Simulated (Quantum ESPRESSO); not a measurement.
# Infrared spectrum of SrCl₂ from first principles

SrCl₂, cubic, space group Fm3̄m (No. 225), with a = 7.040 Å. The modes were computed with PBE in Quantum ESPRESSO (a plane-wave cutoff of 925 eV and 6 × 6 × 6 k-points), at the computed lattice constants. Each line is drawn with a width of 4 cm⁻¹, chosen for the plot; the lines are those of transverse modes, and the longitudinal ones of polar modes lie higher.

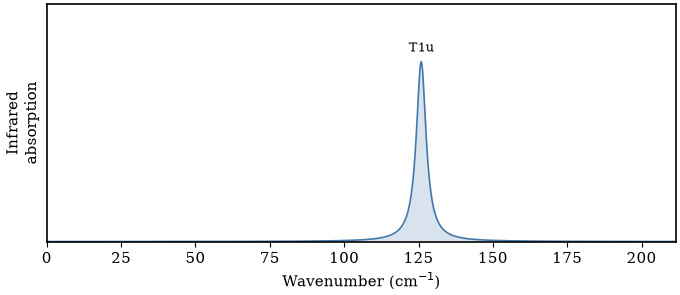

**At which wavenumber is the strongest infrared line?** 125.9 cm⁻¹.

**How many lines does the infrared spectrum show, counting those above 3 % of the strongest?** One, although there are 6 optical modes at the zone centre.

Wall times in the study that this comes from, which may hold more runs than are used here (PBE, SrCl2, 3 atoms, k-mesh 6×6×6, cutoff 68 Ry), on shared hosts:

| program | run | hardware | wall time |
| --- | --- | --- | --- |
| Quantum ESPRESSO's pw.x | SCF | 4 MPI ranks of Intel Xeon at 2.50GHz (Skylake/Cascade Lake) | 20 s |
| Quantum ESPRESSO's ph.x | phonons by linear response | 4 MPI ranks of Intel Xeon at 2.50GHz (Skylake/Cascade Lake) | 7 min |
| Quantum ESPRESSO's dynmat.x | zone-centre modes, IR and Raman | 1 thread of Intel Xeon at 2.50GHz (Skylake/Cascade Lake) | 0.73 s |

Each time is that of one step. Some steps read the files of earlier runs, which need not all be listed here.

[This study's Quantum ESPRESSO runs used version 7.5.]
